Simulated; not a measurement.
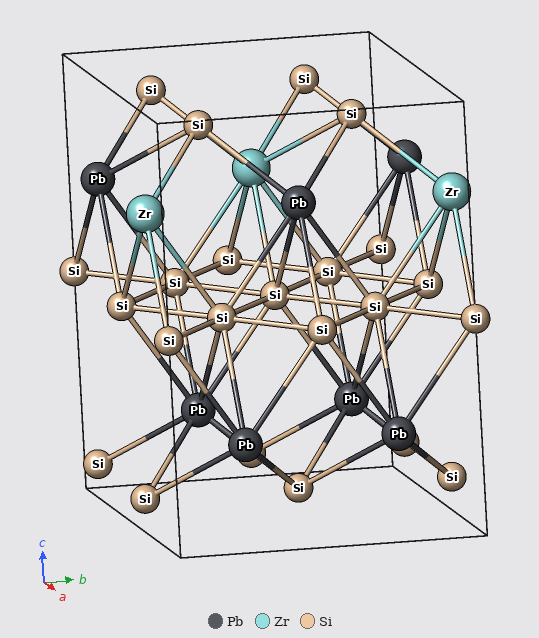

Structure drawing (ball-and-stick), viewed slightly off an axis. Lines trace the edges of the conventional unit cell.

Summary of the structure:

It has the composition ZrSi8Pb3. The symmetry is that of Cm (No. 8), on a base-centred monoclinic lattice. Atoms per cell: 24 (2 Zr, 16 Si, 6 Pb). The numbers of neighbours within bonding distance are Zr 10, Si 6 to 8 (mean 7.2) and Pb 8.

The structure comes from a structure as deposited in the Crystallography Open Database, with elements exchanged, so it need not be a known form of the compound. Earlier steps of the study, as a rule a relaxation of our own, may have changed the cell and positions, so they can lie some per cent off the listed ones. It was set up as input for a calculation with the program.

The PBE cell relaxation behind this (12 atoms in its input) was stopped at its time limit after 16 min of wall time on 2 threads of Arm Neoverse V1, with a peak memory of 1.1 GiB. The host was shared, so the time is rough. The program was a development build.
